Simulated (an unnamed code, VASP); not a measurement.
# CaS (Oldhamite) in two plane-wave programs

One calculation is typed for both programs; each brings its own data sets and cutoff. How far apart do they land?

Program: the unnamed code. Level of theory: plane waves, with VASP 6.6.1 beside it; relaxation of cell and atoms at PBE and single point at PBE. Results are calculated unless marked as measured.

The database entry behind the starting cell differs from later determinations by our own check (0.1 to 0.3 % short, probably kX units), so it need not match the best structure at ambient conditions.

## Step 1: The starting structure

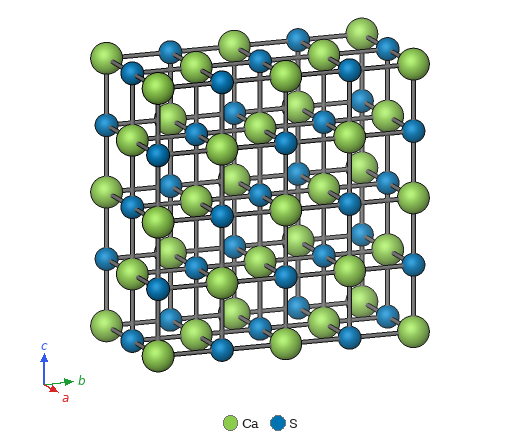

The starting structure, seen slightly off an axis (calcium green, sulfur blue). 1×2×2 cells are drawn. This picture shows the conventional cell, with its axes. Some periodic images of atoms are drawn too.

As a file:

```cif
data_structure
_symmetry_space_group_name_H-M 'Fm-3m'
_symmetry_Int_Tables_number 225
_cell_length_a 5.6860
_cell_length_b 5.6860
_cell_length_c 5.6860
_cell_angle_alpha 90.000
_cell_angle_beta 90.000
_cell_angle_gamma 90.000
_cell_volume 183.83
loop_
_atom_site_label
_atom_site_type_symbol
_atom_site_symmetry_multiplicity
_atom_site_Wyckoff_symbol
_atom_site_fract_x
_atom_site_fract_y
_atom_site_fract_z
_atom_site_occupancy
Ca1 Ca 4 a 0.00000 0.00000 0.00000 1
S1 S 4 b 0.50000 0.00000 0.00000 1
```

## Step 2: VASP: relaxation of cell and atoms, PBE

The relaxed volume is the usual yardstick between codes: its relative difference is about their pressure difference at one cell divided by the bulk modulus.

Lines of VASP's logs that name or quote its potential files are left out.

The input, INCAR:

```
SYSTEM = CaS
PREC = Accurate
ENCUT = 350
EDIFF = 1E-06
NELM = 120
ISMEAR = 0
SIGMA = 0.1
LREAL = .FALSE.
ALGO = Normal
GGA = PE
NBANDS = 13
LORBIT = 11
LWAVE = .FALSE.
LCHARG = .FALSE.
KPAR = 3
IBRION = 2
NSW = 40
ISIF = 3
EDIFFG = -0.02
POTIM = 0.4
```

The input, POSCAR:

```
CaS
1.0
    0.0000000000      2.8430000000      2.8430000000
    2.8430000000      0.0000000000      2.8430000000
    2.8430000000      2.8430000000      0.0000000000
Ca S
1 1
Direct
    0.0000000000      0.0000000000      0.0000000000
    0.5000000000      0.5000000000      0.5000000000
```

The input, KPOINTS:

```
Automatic mesh
0
Gamma
6 6 6
0 0 0
```

Potentials, in the order of the species: Ca_pv and S (PBE family, release 64).

The run is started by

```bash
mpirun -np 3 vasp_std
```

Numbers of over 12 decimals in the logs are rounded to 6 here.

What it wrote:

```text
[banner, memory and clock lines left out]
running    3 mpi-ranks, on    1 nodes
 distrk:  each k-point on    1 cores,    3 groups
 distr:  one band on    1 cores,    1 groups

 POSCAR found type information on POSCAR CaS
 POSCAR found :  2 types and       2 ions
 LDA part: xc-table for (Slater+PW92), standard interpolation
 POSCAR, INCAR and KPOINTS ok, starting setup
 FFT: planning ... GRIDC
 FFT: planning ... GRID_SOFT
 FFT: planning ... GRID
 WAVECAR not read
 entering main loop
       N       E                     dE             d eps       ncg     rms          rms(c)
DAV:   1     0.787454575085E+02    0.78745E+02   -0.41959E+03   436   0.118E+03
DAV:   2    -0.884218261234E+00   -0.79630E+02   -0.76102E+02   416   0.263E+02
DAV:   3    -0.101378143550E+02   -0.92536E+01   -0.90932E+01   546   0.774E+01
DAV:   4    -0.105738804245E+02   -0.43607E+00   -0.43501E+00   547   0.165E+01
DAV:   5    -0.105875363202E+02   -0.13656E-01   -0.13654E-01   651   0.250E+00    0.380E+00
DAV:   6    -0.103579541659E+02    0.22958E+00   -0.57372E-01   625   0.485E+00    0.318E+00
DAV:   7    -0.103641221042E+02   -0.61679E-02   -0.84891E-02   521   0.213E+00    0.168E+00
DAV:   8    -0.103750909611E+02   -0.10969E-01   -0.12285E-02   496   0.177E+00    0.119E-01
DAV:   9    -0.103757598709E+02   -0.66891E-03   -0.96305E-04   608   0.344E-01    0.165E-01
DAV:  10    -0.103758683717E+02   -0.10850E-03   -0.12894E-04   574   0.161E-01    0.642E-02
DAV:  11    -0.103759026098E+02   -0.34238E-04   -0.72509E-05   449   0.846E-02    0.292E-02
DAV:  12    -0.103759039392E+02   -0.13294E-05   -0.40754E-06   668   0.199E-02    0.447E-03
DAV:  13    -0.103759042863E+02   -0.34717E-06   -0.41624E-07   283   0.462E-03
   1 F= -.10375904E+02 E0= -.10375904E+02  d E =-.103759E+02
 curvature:   0.00 expect dE= 0.000E+00 dE for cont linesearch  0.000E+00
 trial: gam= 0.00000 g(F)=  0.446E-63 g(S)=  0.276E-02 ort = 0.000E+00 (trialstep = 0.100E+01)
 search vector abs. value=  0.276E-02
 bond charge predicted
       N       E                     dE             d eps       ncg     rms          rms(c)
DAV:   1    -0.103856475400E+02   -0.97436E-02   -0.23525E-01   451   0.825E+00    0.536E-01
DAV:   2    -0.103792089374E+02    0.64386E-02   -0.14282E-02   517   0.126E+00    0.274E-01
DAV:   3    -0.103774318941E+02    0.17770E-02   -0.53114E-03   532   0.930E-01    0.134E-01
DAV:   4    -0.103773737415E+02    0.58153E-04   -0.15464E-04   651   0.129E-01    0.103E-01
DAV:   5    -0.103773384833E+02    0.35258E-04   -0.29158E-05   641   0.999E-02    0.322E-02
DAV:   6    -0.103773346127E+02    0.38706E-05   -0.90399E-06   616   0.274E-02    0.706E-03
DAV:   7    -0.103773348140E+02   -0.20130E-06   -0.23070E-07   263   0.476E-03
   2 F= -.10377335E+02 E0= -.10377335E+02  d E =-.143053E-02
 trial-energy change:   -0.001431  1 .order   -0.001444   -0.002764   -0.000124
 step:   1.0487(harm=  1.0471)  dis= 0.00000  next Energy=   -10.377338 (dE=-0.143E-02)
 reached required accuracy - stopping structural energy minimisation
```

Hardware: 3 MPI ranks of AMD EPYC 7R43 (Zen 3), shared host.

OUTCAR, selected parts (step 2):

```text
ion  position               nearest neighbor table
   1  0.000  0.000  0.000-   2 2.84   2 2.84   2 2.84   2 2.84   2 2.84   2 2.84
   2  0.500  0.500  0.500-   1 2.84   1 2.84   1 2.84   1 2.84   1 2.84   1 2.84

  LATTYP: Found a face centered cubic cell.
 ALAT       =     5.6860000000

 Subroutine GETGRP returns: Found 48 space group operations
 (whereof 48 operations were pure point group operations)

The static configuration has the point symmetry O_h .

 Found     16 irreducible k-points:

   k-points           NKPTS =     16   k-points in BZ     NKDIM =     16   number of bands    NBANDS=     13

   dimension x,y,z NGX =    28 NGY =   28 NGZ =   28
   dimension x,y,z NGXF=    56 NGYF=   56 NGZF=   56

   ENCUT  =  350.0 eV  25.72 Ry    5.07 a.u.   6.13  6.13  6.13*2*pi/ulx,y,z

   NELECT =      14.0000    total number of electrons

 k-points in reciprocal lattice and weights: Automatic mesh
   0.00000000  0.00000000  0.00000000       0.005
   0.16666667  0.00000000  0.00000000       0.037
   0.33333333  0.00000000  0.00000000       0.037
   0.50000000  0.00000000  0.00000000       0.019
   0.16666667  0.16666667  0.00000000       0.028
   0.33333333  0.16666667  0.00000000       0.111
   0.50000000  0.16666667  0.00000000       0.111
  -0.33333333  0.16666667  0.00000000       0.111
  -0.16666667  0.16666667  0.00000000       0.056
[...]
-0.33333333  0.33333333  0.16666667       0.111
  -0.33333333  0.50000000  0.16666667       0.056

 average (electrostatic) potential at core
       1 -46.2935       2 -86.6352

 E-fermi :   3.2872

 k-point     1 :       0.0000    0.0000    0.0000
  band No.  band energies     occupation
    ...
      3     -17.3146      2.00000
      4      -8.4319      2.00000
      5       2.8759      2.00000
      6       2.8759      2.00000
      7       2.8759      2.00000
      8       6.9736      0.00000
      9       7.0442      0.00000
     10       7.0442      0.00000
     11       7.0442      0.00000
     12       7.6368      0.00000
    ...

 k-point     2 :       0.1667    0.0000    0.0000
  band No.  band energies     occupation
    ...
      3     -17.3178      2.00000
      4      -8.2494      2.00000
      5       1.8401      2.00000
      6       2.5160      2.00000
      7       2.5160      2.00000
      8       7.0450      0.00000
      9       7.4296      0.00000
     10       7.4296      0.00000
     11       8.2040      0.00000
     12       8.3263      0.00000
    ...

 k-point     3 :       0.3333    0.0000    0.0000
  band No.  band energies     occupation
    ...
      3     -17.3242      2.00000
      4      -7.8540      2.00000
      5       0.4066      2.00000
      6       1.9647      2.00000
      7       1.9647      2.00000
      8       7.4026      0.00000
      9       8.3484      0.00000
     10       8.3484      0.00000
     11       9.5004      0.00000
     12       9.8166      0.00000
    ...

  Total        0.0098365      0.0098365      0.0098365     -0.0000000      0.0000000     -0.0000000
  in kB        0.3386149      0.3386149      0.3386149     -0.0000000      0.0000000     -0.0000000
  external PRESSURE =       0.3386149 kB  Pullay stress =       0.0000000 kB

  energy-cutoff  :      350.00
  volume of cell :       46.54
      direct lattice vectors                 reciprocal lattice vectors
     0.000000000  2.854988327  2.854988327    -0.175132065  0.175132065  0.175132065
     2.854988327  0.000000000  2.854988327     0.175132065 -0.175132065  0.175132065
     2.854988327  2.854988327  0.000000000     0.175132065  0.175132065 -0.175132065

 POSITION                                       TOTAL-FORCE (eV/Angst)
 -----------------------------------------------------------------------------------
      2.85499      5.70998      2.85499         0.000000     -0.000000     -0.000000
      2.85499      2.85499      2.85499        -0.000000      0.000000      0.000000
 -----------------------------------------------------------------------------------
    total drift:                                0.000000      0.000000      0.000000

  FREE ENERGIE OF THE ION-ELECTRON SYSTEM (eV)
  ---------------------------------------------------
  free  energy   TOTEN  =       -10.3773348140 eV

  energy  without entropy=      -10.3773348140  energy(sigma->0) =      -10.37733481

 reached required accuracy - stopping structural energy minimisation

 total charge
# of ion       s       p       d       tot
------------------------------------------
    1        0.192   6.176   0.485   6.853
    2        1.313   2.471   0.000   3.785
--------------------------------------------------
tot          1.505   8.647   0.485  10.637

[... 3 further parts left out ...]
```

## Step 3: unnamed code: relaxation of cell and atoms, PBE

The unnamed code runs on its default PAW (the set named soft_2) files.

The same cell, functional, mesh and smearing now go to the unnamed code, which takes its cutoff from its data sets.

The input, input.yaml:

```yaml
crystal:
  lattice:
    - [0.0, 2.843, 2.843]
    - [2.843, 0.0, 2.843]
    - [2.843, 2.843, 0.0]
  atoms:
    - { symbol: Ca, position: [0.0, 0.0, 0.0] }
    - { symbol: S, position: [0.5, 0.5, 0.5] }
hamiltonian:
  xc: pbe
  pseudopotentials: { kind: paw }
kpoints:
  mp_grid: { grid: [6, 6, 6] }
scf:
  occupations: { method: gaussian, width: 0.1 }
relax:
  f_tol: 0.01
  max_steps: 60
  cell: { stress_tol: 0.05 }
output:
  forces: true
  stress: true
  write_density: true
  write_potential: true
  elf: true
  volumetric_format: npy
```

The run is started by

```bash
dft run input.yaml --threads 4 --pin off --max-ram 9216MiB --backend cpu --events-out ev --progress --plain --runs-dir out
```

What it wrote:

```text
Engine: dft, x86_64-unknown-linux-gnu
Pseudopotentials: kind: paw
Pseudopotential: Ca, paw, valence charge 10, recommended cutoff 420 eV (normal), Ca.paw
Pseudopotential: S, paw, valence charge 6, recommended cutoff 420 eV (normal), S.paw
Functional definition: PBE
  parameter kappa = 0.804
  parameter beta = 0.066725
  exchange = pbe_x(kappa = kappa, mu = beta*pi^2/3)
  correlation = pbe_c(beta = beta)
Crystal: 2 atoms, lattice volume = 45.958 Å³
Basis set: ecut = 420 eV, 893 PW (Γ), exchange–correlation on 54×54×54 points (8 copies of the dense FFT grid, shifted against one another)
Bands: 12, of which v1, the nominal top of the filled ones, is band 8 counted from 1 (7 counted from 0)
Symmetry: 48 space group operations
Space group: Fm-3m (ITA 225), of the structure as read, at distance tolerance 3.6e-5 Å
k-points: 16 of 216
Non-local potential: Ca, projectors of the file, l = 0: 3, l = 1: 2, l = 2: 2
Non-local potential: S, projectors of the file, l = 0: 2, l = 1: 2, l = 2: 2
PAW form: soft (Blöchl's): semilocal exchange-correlation on the pseudo side does not see the compensation charge
PAW one-centre angular grid: Ca, 110 points (default); XC on 64 Gauss nodes
PAW one-centre angular grid: S, 110 points (default); XC on 64 Gauss nodes
Initial density: superposition of atomic densities (neutral atoms: chi_scale 0, normalization atom), corrected by the library's trained network
Initial wavefunctions: pseudopotential atomic-orbital guess
Functional: x = pbe(κ = 0.804, μ = 0.219515), c = pbe(β = 0.066725)
SCF iter   1: F=—  HF=-2723.259971 eV  |F-HF|=—  |Δ(HF+E_count)|=         —  Δρ=3.59e-4  dr2=3.63e-5  ethr=1.77e-3  ⟨swp⟩=6.7  Hψ=1305  notcnv=0
preconditioner: auto → none  [insulator: Δε(μ)=2.346 eV  Ē_g=16.334 eV  σ=0.100 eV  W_gap=1.00  n_scr=14 (ndim 8)  ℏωp=20.5 eV  f_vac=0.000  D(μ)=0.00/eV (n_scr^D=0)  ε∞_Penn≈2.6]
SCF iter   2: F=—  HF=-2723.260023 eV  |F-HF|=—  |Δ(HF+E_count)|=   5.22e-5  Δρ=3.05e-4  dr2=6.73e-5  ethr=2.27e-7  ⟨swp⟩=3.0  Hψ=494  notcnv=0
SCF iter   3: F=—  HF=-2723.260019 eV  |F-HF|=—  |Δ(HF+E_count)|=   4.32e-6  Δρ=9.96e-5  dr2=2.41e-6  ethr=2.27e-7  ⟨swp⟩=2.9  Hψ=309  notcnv=0
SCF iter   4: F=—  HF=-2723.260033 eV  |F-HF|=—  |Δ(HF+E_count)|=   1.38e-5  Δρ=3.96e-5  dr2=5.19e-7  ethr=1.51e-8  ⟨swp⟩=2.0  Hψ=307  notcnv=0
SCF iter   5: F=—  HF=-2723.260035 eV  |F-HF|=—  |Δ(HF+E_count)|=   1.64e-6  Δρ=1.51e-5  dr2=1.49e-7  ethr=3.25e-9  ⟨swp⟩=2.4  Hψ=278  notcnv=0
SCF iter   6: F=-2723.260035 eV  HF=-2723.260035 eV  |F-HF|=1.50e-8  |Δ(HF+E_count)|=   1.73e-8  Δρ=5.02e-6  dr2=1.90e-8  ethr=6.25e-10  ⟨swp⟩=8.3  Hψ=982  notcnv=0
SCF 1 converged in 6 iterations: F = -2723.260035 eV  dr2 = 1.90e-8
  greatest PAW one-centre occupation: 0.995 electrons in one spin orbital (limit 2), on the Ca atom at site 0 (counted from 0), in its partial waves of l = 0
relax step   1: F+E_penalty+E_count = -2723.26003454 eV  Δ(F+E_penalty+E_count) = +0.000e0 eV  max|allowed force component| = 3.188e-30 eV/Å  Δτ_max = 0.0000 Å  P = +0.802 GPa  Ω = 45.958 Å³  (6 SCF iters, dr2 threshold 1.00e-7 eV, accepted)
[...]
relax step   2: F+E_penalty+E_count = -2723.26112252 eV  Δ(F+E_penalty+E_count) = -1.088e-3 eV  max|allowed force component| = 1.249e-30 eV/Å  Δτ_max = 0.0000 Å  P = -0.413 GPa  Ω = 46.935 Å³  energy of the carried Pulay correction = -3.281e-5 eV  (5 SCF iters, dr2 threshold 2.00e-7 eV, accepted)
[...]
relax step   3: F+E_penalty+E_count = -2723.26157888 eV  Δ(F+E_penalty+E_count) = -4.564e-4 eV  max|allowed force component| = 1.475e-30 eV/Å  Δτ_max = 0.0000 Å  P = -0.009 GPa  Ω = 46.598 Å³  energy of the carried Pulay correction = -2.159e-5 eV  (4 SCF iters, dr2 threshold 2.00e-7 eV, accepted)
[...]
relax step   4: F+E_penalty+E_count = -2723.26160344 eV  Δ(F+E_penalty+E_count) = -2.456e-5 eV  max|allowed force component| = 2.465e-30 eV/Å  Δτ_max = 0.0000 Å  P = -0.009 GPa  Ω = 46.598 Å³  stress off target by 8.72e-3 GPa  SCF on the basis re-selected at this cell (its energy is not comparable with the rows above)  (5 SCF iters)
basis re-selected at this cell: Δ(F+E_penalty+E_count) = -2.456e-5 eV, ΔP = -0.000 GPa vs the last step (what re-selecting the basis moved, of the pressure what is left beyond the Pulay correction that the steps carried, after the strain that the cell walked since its last selection, with what the two solves' SCF thresholds leave and, on support functions, any second-order correction that the steps lacked; it is no m [...]
SCF converged after 5 iterations
Free energy (F): -2723.261603 eV
Harris-Foulkes:  -2723.261603 eV  (|F-HF|=4.55e-13)
Internal energy: -2723.261603 eV  (E = F + TS)
E sigma→0 (E₀):  -2723.261603 eV
Fermi energy:    7.066810 eV
--- Per-component energies (eV) ---
  E_band       = -136.230072
  E_kinetic    = 386.287454
  E_local      = -827.706571  (includes V_loc(G=0)·N_el)
  E_nonlocal   = 91.642806
  E_hartree    = 271.855510
  E_xc         = -235.947239
  E_vxc        = -260.720042  (∫ρ·V_xc dr)
  E_paw        = -1458.653467  (= ΣΔE_a)
  E_vpaw       = -69.444772  (= ΣTr[D̂ρ^β])
  E_aug_tail   = -0.000004  (compensation charges beyond the density's cutoff)
  E_ewald      = -950.740093
  E_smearing   = -0.000000  (= −TS)
  E_closure    = -0.000000  (closes the sum)
  Σ components = -2723.261603   (vs F -2723.261603, Δ=0.00e0)
--- Forces (eV/Å), atoms counted from 1 ---
  atom   1  Ca    -0.00000000     0.00000000    -0.00000000
  atom   2  S      0.00000000    -0.00000000    -0.00000000
  max |Σ_I F_I| component: 3.22e-30 eV/Å
--- Stress (GPa, compression-positive) ---
       -0.008720      -0.000000      -0.000000
       -0.000000      -0.008720      -0.000000
       -0.000000      -0.000000      -0.008720
  P = ⅓ Tr σ = -0.0087 GPa (-0.087 kbar)
--- Band table (eV; the first three rows and the last of 16) ---
  k-point 0: bands = [... 4 lower, -5.4140, 5.8760, 5.8760, 5.8760, 9.9733, 10.0402, 10.0402, 10.0402]
  k-point 1: bands = [... 4 lower, -5.2335, 4.8441, 5.5175, 5.5175, 10.0420, 10.4229, 10.4229, 11.2007]
  k-point 2: bands = [... 4 lower, -4.8425, 3.4159, 4.9680, 4.9680, 10.3997, 11.3370, 11.3370, 12.4932]
  k-point 15: bands = [... 4 lower, -4.7183, 3.8371, 4.4880, 4.5135, 9.5517, 11.7433, 11.7548, 12.3562]
--- Relaxed structure (3 steps of the walk, 3 accepted, 1 SCFs on fresh bases) ---
  F+E_penalty+E_count = -2723.26160344 eV   max|allowed force component| = 2.465e-30 eV/Å   (the final SCF, on the basis selected at the relaxed cell)
  cell:  # Å, volume = 46.5981 Å³
    - [0, 2.856139, 2.856139]
    - [2.856139, 0, 2.856139]
    - [2.856139, 2.856139, 0]
  atoms:
    - { symbol: Ca, position: [0, 0, 0] }
    - { symbol: S, position: [0.5, 0.5, 0.5] }
```

Elapsed: 2.6 s, on 4 threads of AMD EPYC 9R14 (Zen 4), shared host; peak memory 0.34 GiB.

## Step 4: Differences

Known differences besides the PAW data sets themselves: both relaxations stop at a tolerance, which leaves soft axes loose, and VASP keeps its plane-wave basis; the data sets hold 16 valence electrons in the unnamed code (default PAW (the set named soft_2) files) and 14 in VASP; the cutoff is 420 eV in the unnamed code and 350 eV in VASP; VASP leaves aspherical gradient terms in its spheres out (LASPH is not set), the unnamed code keeps them; the unnamed code adds a Pulay correction to the stress that steers its cell, VASP none. Total energies have different zeros and are not compared.

Compared:

| quantity | unnamed code | VASP | difference |
| --- | --- | --- | --- |
| volume (Å³) | 46.60 | 46.54 | +0.12 % |
| edge a after relaxation, in the typed setting (Å) | 4.039 | 4.038 | +0.04 % |

The walks stopped with -0.01 GPa left in the unnamed code and 0.03 GPa in VASP; each walk ends within a tolerance, so the volume difference is uncertain by about these residues over the bulk modulus, most in soft cells.

(Part 1 of 2 ends here.)

[Lines on the potential files, build, host, timing and source positions are cut from VASP's logs without a mark.]

[Logs are printed without paths, hosts, clocks, repeated set-up lines and the standing remarks that a program may print on its own settings, such as how far it seeks lower states.]

[Hosts, paths, dates, database ids (printed as entryN), source tags and the programs' standing remarks are cut or masked in the printed files.]
